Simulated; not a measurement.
# BaS: Seebeck coefficient, conductivity and power factor with electrons

BaS in the cubic space group Fm3̄m, a = 6.388 Å, at 300 K. The bands were computed in Quantum ESPRESSO with PBE on 16 × 16 × 16 k-points. Transport follows from them with one relaxation time τ for all states and with bands that stay as they are when carriers are added.

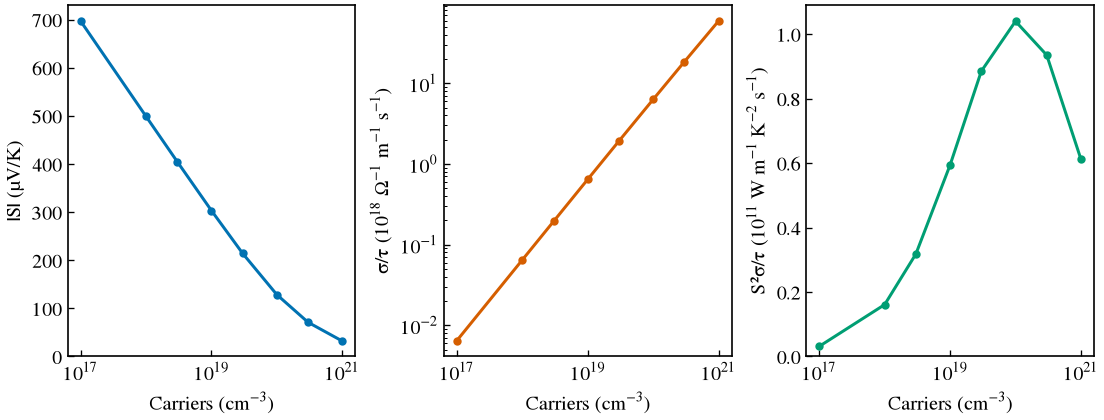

More electrons conduct better but lower |S|; S²σ weighs the two. Of the dopings shown, 10²⁰ cm⁻³ gives the largest S²σ/τ, 1.04 × 10¹¹ W m⁻¹ K⁻² s⁻¹, with |S| = 128 µV/K. To turn this into a power factor one needs τ, which these bands don't give: with τ = 10 fs it would be 10 µW cm⁻¹ K⁻². Dopants may not dissolve in such amounts.

Measured cost of this study's runs, whether or not they are used above (Quantum ESPRESSO's pw.x, PBE, BaS, 2 atoms, cutoff 57 Ry), all on 4 MPI ranks of Intel Xeon Platinum 8259CL at 2.50GHz (Skylake/Cascade Lake), shared host:

| run | k-mesh | dense mesh | wall time |
| --- | --- | --- | --- |
| SCF | 8×8×8 | – | 16 s |
| states at fixed density | 16×16×16 | 16×16×16 | 57 s |
| bands at fixed density | – | – | 74 s |

Each time is that of one step. Some steps read the files of earlier runs, which need not all be listed here.

[This study's Quantum ESPRESSO runs used version 7.5.]
